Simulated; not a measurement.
# SrHfO₃: electron bands by PBEsol and r²SCAN

SrHfO₃ in the cubic space group Pm3̄m, with a = 4.106 Å. The same cell and path were run with PBEsol and r²SCAN. Each set has its zero at its own valence-band top.

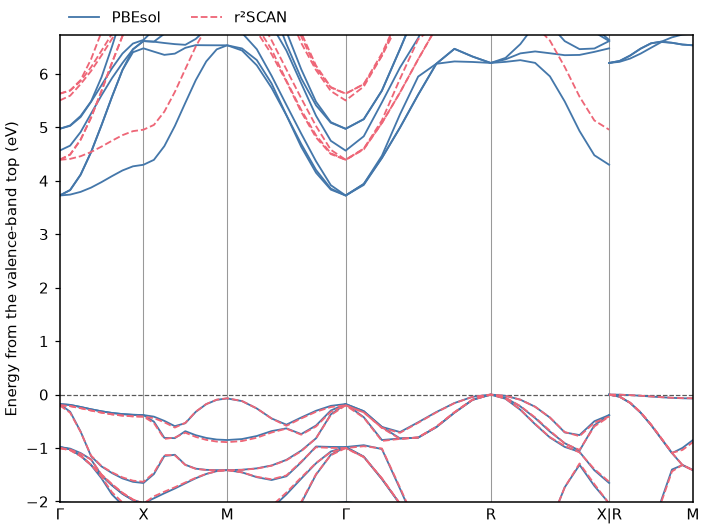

| functional | gap on the path (eV) | smallest vertical gap (eV) | valence top | conduction bottom |
| --- | --- | --- | --- | --- |
| PBEsol | 3.72 | 3.90 | R | Γ |
| r²SCAN | 4.39 | 4.59 | R | Γ |

r²SCAN gives the widest gap on this path, 4.39 eV, and PBEsol the narrowest, 3.72 eV: 0.67 eV apart. Both band edges stay at the same points. No spin–orbit coupling is included, which for Hf changes the bands noticeably.

Values given without a source come from calculations.

Wall times of the underlying runs (SCF, dense-mesh levels and bands, from a saved state, SrHfO3, 5 atoms, k-mesh 6×6×6, cutoff 600 eV), all on 4 threads of Arm Neoverse V1, shared host:

| level | dense mesh | wall time |
| --- | --- | --- |
| PBEsol | 12×12×12 | 7.5 s |
| r2SCAN | 10×10×10 | 8.8 s |

Each time is that of one step. Some steps read the files of earlier runs, which need not all be listed here.
